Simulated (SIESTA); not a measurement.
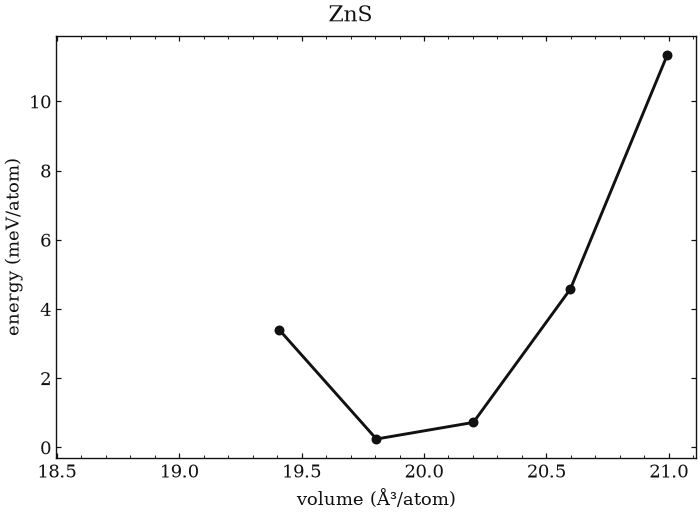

The plot gives the computed energy against volume for ZnS, space group P6_3mc (No. 186).

Cell as given: a = 3.823 Å, b = 3.823 Å, c = 12.520 Å, α = 90.00°, β = 90.00°, γ = 120.00°; 8 atoms.

Computed with SIESTA 5.4.2: DFT in numerical atomic orbitals with pseudopotentials, no spin polarisation; energies at scaled volumes of the given cell, shape and fractions fixed, counted from the fit's minimum, third-order Birch-Murnaghan fit. Level: BLYP with D3(BJ).

- k mesh: 6×6×2
- occupations: Fermi–Dirac
- smearing width: 0.05 eV
- potentials: PseudoDojo 0.4 standard, converted to PSML
- program settings: basis DZP, mesh cutoff 800 Ry

The points at volume 18.62 Å³/atom and 19.01 Å³/atom are left out of the plot. What values does the calculation give there?

| volume (Å³/atom) | energy (meV/atom) |
| --- | --- |
| 18.62 | 22.29 |
| 19.01 | 10.21 |

Keep in mind: short basis over semicore shells; valence orbitals made in semicore potential; shape and atomic fractions are frozen while scaling, which makes layered, chain and framework solids too stiff.

The BLYP+D3(BJ) equation of state behind this (8 atoms in its input) needed 6.5 min (wall time) on one thread of Arm Neoverse V1. The host was shared, so the time is rough.
